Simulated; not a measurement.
**Sensitivity of the G0W0 gap of Diamond (Fd-3m, 2 atoms a cell)**

A base run on Diamond (Fd-3m, 2 atoms a cell), then changed inputs.

Calculated with an electronic-structure code; G0W0 on PBE, plane waves, PAW; PAW set soft_1.

### Step 1. The starting structure

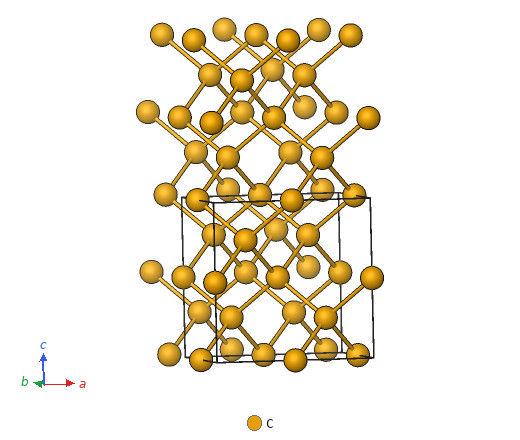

The cell as given, slightly off an axis (carbon orange). 1×2×2 cells are drawn. This picture shows the conventional cell, with its axes. Some periodic images of atoms are drawn too.

The cell and positions come from the Crystallography Open Database and are kept as given unless a step says otherwise.

### Step 2. The base run: 8×8×8 mesh, 25 empty bands, screening to 100 eV, PAW set soft_1 files

G0W0 replaces the xc potential by the self-energy, built once from these orbitals. Only a window of levels is corrected, while the sums run over the empty bands that the input names. This step takes PAW set soft_1 files.

input.yaml

```yaml
crystal:
  lattice:
    - [0.0, 1.78337, 1.78337]
    - [1.78337, 0.0, 1.78337]
    - [1.78337, 1.78337, 0.0]
  atoms:
    - { symbol: C, position: [0.0, 0.0, 0.0] }
    - { symbol: C, position: [0.25, 0.25, 0.25] }
kpoints:
  mp_grid: { grid: [8, 8, 8] }
hamiltonian:
  xc: pbe
  pseudopotentials: { kind: paw, paw: { folder: soft_1 } }
scf:
  occupations: { method: fixed }
gw:
  n_empty_bands: 25
  ecut_chi: 100
  qp_bands: [v2, c2]
  qp_kpoints: band_edges
  screening: { model: contour_deformation }
```

Launch:

```
$ dft run input.yaml --threads 3 --pin off --max-ram 92160MiB --backend cuda --events-out ev --progress --plain --runs-dir out --devices 1 --max-vram 13GiB
```

Numbers of over 12 decimals in the logs are rounded to 6 here.

What it wrote:

```text
GPUs: using 1 of 1 available (devices: 1).
Engine: dft, x86_64-unknown-linux-gnu
Pseudopotentials: kind: paw
Pseudopotential: C, paw, valence charge 4, recommended cutoff 420 eV (normal), soft_1/C.paw
Functional definition: PBE
  parameter kappa = 0.804
  parameter beta = 0.066725
  exchange = pbe_x(kappa = kappa, mu = beta*pi^2/3)
  correlation = pbe_c(beta = beta)
device memory: the entry about to start is reckoned to put 0.3 GiB on a device that reports 52.9 GiB free (of which the cap on the GPU budget leaves the run 13.0 GiB)
GPU FFT provider: cuFFT
GPU libraries: cuBLAS 13.8.2, cuFFT 12.4.0, cuSOLVER 12.3.4
Crystal: 2 atoms, lattice volume = 11.344 Å³
Basis set: ecut = 420 eV, 229 PW (Γ)
Bands: 8, of which v1, the nominal top of the filled ones, is band 4 counted from 1 (3 counted from 0)
Symmetry: 48 space group operations
Space group: Fd-3m (ITA 227), of the structure as read, at distance tolerance 2.2e-5 Å
k-points: 29 of 512
Non-local potential: C, projectors of the file, l = 0: 2, l = 1: 2, l = 2: 1
PAW form: soft (Blöchl's): semilocal exchange-correlation on the pseudo side does not see the compensation charge
PAW one-centre angular grid: C, 110 points (default); XC on 64 Gauss nodes
Initial density: superposition of atomic densities (chi_scale 0.1, normalization cell)
Initial wavefunctions: pseudopotential atomic-orbital guess
GPU buffer pool allocated for 5832 grid points (all kernels)
GPU transforms: local potential and band sums: pruned to the plane-wave sphere, on 18×18×18
Functional: x = pbe(κ = 0.804, μ = 0.219515), c = pbe(β = 0.066725)
SCF iter   1: F=—  HF=-502.167542 eV  |F-HF|=—  |Δ(HF+E_count)|=         —  Δρ=1.39e-1  dr2=1.54e0  ethr=3.10e-3  ⟨swp⟩=4.0  Hψ=1373  notcnv=0  defer=47
preconditioner: auto → none  [insulator: Δε(μ)=4.822 eV  Ē_g=19.616 eV  n_scr=0 (ndim 8)  ℏωp=31.2 eV  f_vac=0.000  ε∞_Penn≈3.5]
SCF iter   2: F=—  HF=-501.665307 eV  |F-HF|=—  |Δ(HF+E_count)|=   5.02e-1  Δρ=5.56e-2  dr2=2.18e-1  ethr=3.10e-3  ⟨swp⟩=2.7  Hψ=635  notcnv=0  defer=42
SCF iter   3: F=—  HF=-501.613143 eV  |F-HF|=—  |Δ(HF+E_count)|=   5.22e-2  Δρ=5.96e-3  dr2=1.30e-3  ethr=2.72e-3  ⟨swp⟩=3.0  Hψ=414  notcnv=0  defer=50
SCF iter   4: F=—  HF=-501.613647 eV  |F-HF|=—  |Δ(HF+E_count)|=   5.04e-4  Δρ=2.75e-4  dr2=3.61e-6  ethr=1.62e-5  ⟨swp⟩=2.9  Hψ=355  notcnv=0  defer=56
SCF iter   5: F=-501.613649 eV  HF=-501.613649 eV  |F-HF|=6.66e-8  |Δ(HF+E_count)|=   2.09e-6  Δρ=3.58e-5  dr2=3.50e-8  ethr=1.25e-9  ⟨swp⟩=5.0  Hψ=1115  notcnv=0
SCF 1 converged in 5 iterations: F = -501.613649 eV  dr2 = 3.50e-8
[...]
device memory: the entry about to start is reckoned to put 0.4 GiB on a device that reports 51.8 GiB free (of which the cap on the GPU budget leaves the run 13.0 GiB)
[...]
E_nonlocal   = 45.822306
  E_hartree    = 26.465699
  E_xc         = -95.426043
  E_vxc        = -117.854629  (∫ρ·V_xc dr)
  E_paw        = -199.909389  (= ΣΔE_a)
  E_vpaw       = -15.356133  (= ΣTr[D̂ρ^β])
  E_aug_tail   = 0.000043  (compensation charges beyond the density's cutoff)
  E_ewald      = -347.961363
  E_smearing   = -0.000000  (= −TS)
  E_closure    = 0.000000  (closes the sum)
  Σ components = -501.613649   (vs F -501.613649, Δ=0.00e0)
--- Band table (eV; the first three rows and the last of 29) ---
  k-point 0: bands = ["-8.1402", "13.3475", "13.3475", "13.3475", "18.9397", "18.9397", "18.9397", "26.5977"]
  k-point 1: bands = ["-7.7079", "10.9318", "12.6943", "12.6943", "19.7965", "19.7965", "20.2203", "26.9709"]
  k-point 2: bands = ["-6.4242", "6.7537", "11.5977", "11.5977", "21.1373", "21.1373", "21.4784", "27.9260"]
  k-point 28: bands = ["1.3678", "1.3678", "5.0186", "5.0186", "23.9675", "23.9675", "25.6379", "25.6379"]
--- G₀W₀: contour deformation, 6 samples at zero and on the imaginary axis and 2 off it, 512 q-points, 25 empty bands' worth ---
  eigenvalues of the whole cell's RPA ε∞ on this k-mesh (on a slab, of 1 + 4πα/V) = 5.7702, 5.7702, 5.7702; static W/v taken at q = 0 is 0.173305
  bands read: the sum over 29 bands ends inside a degenerate multiplet in 4 slots, whose members it reads at an even weight; the widest, k=2: bands 29 to 30 (counted from 1) at 1/2 each
  gw.qp_kpoints: band_edges: 12 of 29 stored k-points solved, in 1 pass; an edge of the gap read off the rows below is read off those points alone
    valence top: of the k-points left out ik 11 came nearest to being solved in a further pass, in band 4 (counted from 1, as in the quasiparticle table): it holds the edge there only if its correction is more favourable than any solved in that band by at least 0.760 eV; those differ by 0.658 eV
    conduction bottom: of the k-points left out ik 18 came nearest to being solved in a further pass, in band 5 (counted from 1, as in the quasiparticle table): it holds the edge there only if its correction is more favourable than any solved in that band by at least 0.775 eV; those differ by 0.667 eV
    ik  band        ε_KS         Σx   Σc(E_QP)       V_xc       Z   E_QP_lin       E_QP  E_QP is
     0     3     13.3475   -20.0923     2.1255   -17.7677  0.8307    13.1482    13.1484  root
     0     4     13.3475   -20.0923     2.1255   -17.7677  0.8307    13.1482    13.1484  root
     0     5     18.9397   -10.2647    -4.7292   -16.3866  0.8312    20.3409    20.3324  root
     0     6     18.9397   -10.2647    -4.7292   -16.3866  0.8312    20.3409    20.3324  root
     1     3     12.6943   -20.0846     2.2703   -17.5688  0.8289    12.4485    12.4488  root
     1     4     12.6943   -20.0846     2.2703   -17.5688  0.8289    12.4485    12.4488  root
     1     5     19.7965   -10.1919    -4.9589   -16.5994  0.8281    21.2553    21.2451  root
     1     6     19.7965   -10.1919    -4.9589   -16.5994  0.8281    21.2553    21.2451  root
[...]
28     3      5.0186   -20.7255     4.4186   -15.4497  0.7906     4.1544     4.1615  root
    28     4      5.0186   -20.7255     4.4186   -15.4497  0.7906     4.1544     4.1615  root
    28     5     23.9675    -7.7279    -5.9121   -14.8953  0.8205    25.2344    25.2229  root
    28     6     23.9675    -7.7279    -5.9121   -14.8953  0.8205    25.2344    25.2229  root
[key lines of the parts left out:]
SCF converged after 5 iterations
Free energy (F): -501.613649 eV
Fermi energy:    13.347481 eV
```

Run time: 13 s. Hardware: 1 × NVIDIA H100 80GB HBM3 (shared by 6 runs) with 3 threads of AMD EPYC 7R13 (Zen 3), shared host; peak memory 0.96 GiB; 11 s of CPU time.

Numbers from this step:

- bands summed: 29
- RPA ε∞ on this mesh (eigenvalues): 5.770, 5.770, 5.770
- plane waves in the screening matrix: 27
- q-points in the mesh: 512
- G0W0 gap on the mesh: 5.262 eV
- k of the valence top: 0, 0, 0
- k of the conduction bottom: 0, 0.375, 0.375
- starting gap on the mesh: 4.141 eV
- Z at the valence top: 0.8307
- Z at the conduction bottom: 0.8416
- least direct G0W0 gap on the computed points: 7.184 eV

The gap on the mesh goes from 4.14 eV to 5.26 eV, a correction of +1.12 eV. Between the two edge states, bare exchange in place of the xc potential would open the gap by 7.80 eV, and correlation takes back 6.68 eV.

### Step 3. Variant: potentials

Other atomic data (norm-conserving) test the pseudisation: the cutoff goes from 420 to 1115.67 eV, with the same valence electrons.

This step: G0W0 on PBE, plane waves, norm-conserving pseudopotentials.

Edit input.yaml of step 2 so:

```diff
@@ -12,3 +12,3 @@
   xc: pbe
-  pseudopotentials: { kind: paw, paw: { folder: soft_1 } }
+  pseudopotentials: { kind: nc }
 scf:
```

What it wrote:

```text
GPUs: using 1 of 1 available (devices: 1).
[...]
GPU FFT provider: cuFFT
GPU libraries: cuBLAS 13.8.2, cuFFT 12.4.0, cuSOLVER 12.3.4
Crystal: 2 atoms, lattice volume = 11.344 Å³
Basis set: ecut = 1115.666836 eV, 941 PW (Γ)
Bands: 8, of which v1, the nominal top of the filled ones, is band 4 counted from 1 (3 counted from 0)
Symmetry: 48 space group operations
[...]
k-points: 29 of 512
[...]
GPU buffer pool allocated for 27000 grid points (all kernels)
[...]
SCF iter   1: F=—  HF=-328.424176 eV  |F-HF|=—  |Δ(HF+E_count)|=         —  Δρ=1.42e-1  dr2=1.61e0  ethr=3.10e-3  ⟨swp⟩=5.7  Hψ=1622  notcnv=0  defer=50
[...]
SCF iter   5: F=-327.821176 eV  HF=-327.821176 eV  |F-HF|=5.90e-8  |Δ(HF+E_count)|=   8.65e-7  Δρ=3.79e-5  dr2=3.85e-8  ethr=1.25e-9  ⟨swp⟩=6.7  Hψ=1251  notcnv=0
SCF 1 converged in 5 iterations: F = -327.821176 eV  dr2 = 3.85e-8
[...]
0     3     13.3420   -20.1052     2.1285   -17.7718  0.8308    13.1369    13.1370  root
     0     4     13.3420   -20.1052     2.1285   -17.7718  0.8308    13.1369    13.1370  root
     0     5     18.9494   -10.2655    -4.7264   -16.3786  0.8314    20.3445    20.3361  root
     0     6     18.9494   -10.2655    -4.7264   -16.3786  0.8314    20.3445    20.3361  root
     1     3     12.6909   -20.0973     2.2729   -17.5730  0.8291    12.4393    12.4396  root
     1     4     12.6909   -20.0973     2.2729   -17.5730  0.8291    12.4393    12.4396  root
     1     5     19.8067   -10.1929    -4.9559   -16.5917  0.8283    21.2596    21.2495  root
     1     6     19.8067   -10.1929    -4.9559   -16.5917  0.8283    21.2596    21.2495  root
[...]
28     3      5.0237   -20.7286     4.4180   -15.4494  0.7908     4.1553     4.1625  root
    28     4      5.0237   -20.7286     4.4180   -15.4494  0.7908     4.1553     4.1625  root
    28     5     23.9723    -7.7241    -5.9058   -14.8810  0.8208    25.2347    25.2234  root
    28     6     23.9723    -7.7241    -5.9058   -14.8810  0.8208    25.2347    25.2234  root
[key lines of the parts left out:]
SCF converged after 5 iterations
Free energy (F): -327.821176 eV
Fermi energy:    13.341979 eV
```

Wall time 13 s (1 × NVIDIA H100 80GB HBM3 (shared by 6 runs) with 3 threads); peak memory 0.9 GiB.

The G0W0 gap on the mesh is 5.268 eV.

Against the base:

```csv
setting,base,variant
files,PAW set soft_1,norm-conserving
```

```csv
quantity,variant,base
starting gap on the mesh,4.144,4.141
G0W0 gap on the mesh,5.268,5.262
least direct G0W0 gap on the computed points,7.199,7.184
Z at the valence top,0.831,0.831
Z at the conduction bottom,0.842,0.842
```

### Step 4. Variant: potentials

This step: G0W0 on PBE, plane waves, PAW.

Edit input.yaml of step 3 so:

```diff
@@ -12,3 +12,3 @@
   xc: pbe
-  pseudopotentials: { kind: nc }
+  pseudopotentials: { kind: paw, source: dft }
 scf:
```

What it wrote:

```text
GPUs: using 1 of 1 available (devices: 1).
[...]
GPU FFT provider: cuFFT
GPU libraries: cuBLAS 13.8.2, cuFFT 12.4.0, cuSOLVER 12.3.4
Crystal: 2 atoms, lattice volume = 11.344 Å³
Basis set: ecut = 820 eV, 609 PW (Γ)
Bands: 8, of which v1, the nominal top of the filled ones, is band 4 counted from 1 (3 counted from 0)
Symmetry: 48 space group operations
[...]
k-points: 29 of 512
[...]
GPU buffer pool allocated for 13824 grid points (all kernels)
[...]
SCF iter   1: F=—  HF=-502.231291 eV  |F-HF|=—  |Δ(HF+E_count)|=         —  Δρ=1.41e-1  dr2=1.59e0  ethr=3.10e-3  ⟨swp⟩=5.8  Hψ=1616  notcnv=0  defer=53
[...]
SCF iter   5: F=-501.619008 eV  HF=-501.619008 eV  |F-HF|=5.12e-8  |Δ(HF+E_count)|=   2.89e-8  Δρ=3.75e-5  dr2=3.79e-8  ethr=1.25e-9  ⟨swp⟩=4.7  Hψ=1361  notcnv=0
SCF 1 converged in 5 iterations: F = -501.619008 eV  dr2 = 3.79e-8
[...]
G₀W₀ screening: q 1/29
[...]
0     3     13.3596   -20.0919     2.1253   -17.7743  0.8308    13.1672    13.1674  root
     0     4     13.3596   -20.0919     2.1253   -17.7743  0.8308    13.1672    13.1674  root
     0     5     18.9580   -10.2695    -4.7283   -16.3981  0.8313    20.3669    20.3582  root
     0     6     18.9580   -10.2695    -4.7283   -16.3981  0.8313    20.3669    20.3582  root
     1     3     12.7080   -20.0837     2.2704   -17.5739  0.8290    12.4684    12.4687  root
     1     4     12.7080   -20.0837     2.2704   -17.5739  0.8290    12.4684    12.4687  root
     1     5     19.8158   -10.1984    -4.9587   -16.6138  0.8282    21.2828    21.2724  root
     1     6     19.8158   -10.1984    -4.9587   -16.6138  0.8282    21.2828    21.2724  root
[...]
28     3      5.0419   -20.7179     4.4213   -15.4399  0.7907     4.1782     4.1853  root
    28     4      5.0419   -20.7179     4.4213   -15.4399  0.7907     4.1782     4.1853  root
    28     5     23.9863    -7.7314    -5.9115   -14.9062  0.8206    25.2612    25.2496  root
    28     6     23.9863    -7.7314    -5.9115   -14.9062  0.8206    25.2612    25.2496  root
[key lines of the parts left out:]
SCF converged after 5 iterations
Free energy (F): -501.619008 eV
Fermi energy:    13.359610 eV
```

Wall time 12 s (1 × NVIDIA H100 80GB HBM3 (shared by 6 runs) with 3 threads); peak memory 0.96 GiB; 13 s of CPU time.

The G0W0 gap on the mesh is 5.259 eV.

Against the base:

```csv
setting,base,variant
files,PAW set soft_1,hard PAW
```

```csv
quantity,variant,base
starting gap on the mesh,4.137,4.141
G0W0 gap on the mesh,5.259,5.262
least direct G0W0 gap on the computed points,7.191,7.184
Z at the valence top,0.831,0.831
Z at the conduction bottom,0.842,0.842
```

### Step 5. Variant: frequency model

A plasmon pole stands in for the full frequency dependence of the screening; this run shows what that costs in accuracy.

This step: G0W0 on PBE, plane waves, PAW; PAW set soft_1.

input.yaml, the sections that differ from step 4:

```yaml
hamiltonian:
  xc: pbe
  pseudopotentials: { kind: paw, paw: { folder: soft_1 } }
gw:
  n_empty_bands: 25
  ecut_chi: 100
  qp_bands: [v2, c2]
  qp_kpoints: band_edges
  screening: { model: godby_needs }
# crystal, kpoints, scf: as in step 4
```

What it wrote:

```text
GPUs: using 1 of 1 available (devices: 1).
[...]
GPU FFT provider: cuFFT
GPU libraries: cuBLAS 13.8.2, cuFFT 12.4.0, cuSOLVER 12.3.4
Crystal: 2 atoms, lattice volume = 11.344 Å³
Basis set: ecut = 420 eV, 229 PW (Γ)
Bands: 8, of which v1, the nominal top of the filled ones, is band 4 counted from 1 (3 counted from 0)
Symmetry: 48 space group operations
[...]
k-points: 29 of 512
[...]
GPU buffer pool allocated for 5832 grid points (all kernels)
[...]
SCF iter   1: F=—  HF=-502.167542 eV  |F-HF|=—  |Δ(HF+E_count)|=         —  Δρ=1.39e-1  dr2=1.54e0  ethr=3.10e-3  ⟨swp⟩=4.0  Hψ=1373  notcnv=0  defer=47
[...]
SCF iter   5: F=-501.613649 eV  HF=-501.613649 eV  |F-HF|=6.66e-8  |Δ(HF+E_count)|=   2.09e-6  Δρ=3.58e-5  dr2=3.50e-8  ethr=1.25e-9  ⟨swp⟩=5.0  Hψ=1115  notcnv=0
SCF 1 converged in 5 iterations: F = -501.613649 eV  dr2 = 3.50e-8
[...]
G₀W₀ screening: q 1/29
[...]
0     3     13.3475   -20.0923     2.1513   -17.7677  0.8343    13.1740    13.1741  root
     0     4     13.3475   -20.0923     2.1513   -17.7677  0.8343    13.1740    13.1741  root
     0     5     18.9397   -10.2647    -4.7118   -16.3866  0.8355    20.3561    20.3498  root
     0     6     18.9397   -10.2647    -4.7118   -16.3866  0.8355    20.3561    20.3498  root
     1     3     12.6943   -20.0846     2.2952   -17.5688  0.8330    12.4735    12.4737  root
     1     4     12.6943   -20.0846     2.2952   -17.5688  0.8330    12.4735    12.4737  root
     1     5     19.7965   -10.1919    -4.9378   -16.5994  0.8333    21.2736    21.2662  root
     1     6     19.7965   -10.1919    -4.9378   -16.5994  0.8333    21.2736    21.2662  root
[...]
28     3      5.0186   -20.7255     4.3687   -15.4497  0.8727     4.0310     4.1115  root
    28     4      5.0186   -20.7255     4.3687   -15.4497  0.8727     4.0310     4.1115  root
    28     5     23.9675    -7.7279    -5.8680   -14.8953  0.8258    25.2661    25.2669  root
    28     6     23.9675    -7.7279    -5.8680   -14.8953  0.8258    25.2661    25.2669  root
[key lines of the parts left out:]
SCF converged after 5 iterations
Free energy (F): -501.613649 eV
Fermi energy:    13.347481 eV
```

Run time: 11 s. Hardware: 1 × NVIDIA H100 80GB HBM3 (shared by 6 runs) with 3 threads; peak memory 0.93 GiB; 8.4 s of CPU time.

The G0W0 gap on the mesh is 5.244 eV.

Against the base:

```csv
setting,base,variant
frequency model,contour deformation,plasmon pole
```

```csv
quantity,variant,base
starting gap on the mesh,4.141,4.141
G0W0 gap on the mesh,5.244,5.262
least direct G0W0 gap on the computed points,7.176,7.184
Z at the valence top,0.834,0.831
Z at the conduction bottom,0.845,0.842
```

### Step 6. What came out

| Quantity | Value |
| --- | --- |
| base | 5.26 eV, 13 s |
| potentials | 5.27 eV, 13 s |
| potentials | 5.26 eV, 12 s |
| frequency model | 5.24 eV, 11 s |

Potentials: the gap moves by +0.01 eV (the plane-wave cutoff goes from 420 to 1115.67 eV). Potentials: the gap moves by −0.003 eV (the plane-wave cutoff goes from 420 to 820 eV). Frequency model: the gap moves by −0.02 eV. All runs here use a coarse mesh and modest cutoffs; they test settings and are not final values.

[Paths, hosts, dates, memory and timing lines, banners, echoed tables and standing remarks are left out of the program output.]

[Logs are printed without paths, hosts, clocks, repeated set-up lines and the standing remarks that a program may print on its own settings, such as how far it seeks lower states.]

[Runs of the session that timed out or met a known fault of the program may be left out.]

[Cells called generated may have been cut or substituted from an entry of the Crystallography Open Database or the Materials Project.]

[Hosts, paths, dates, database ids (printed as entryN), source tags and the programs' standing remarks are cut or masked in the printed files.]
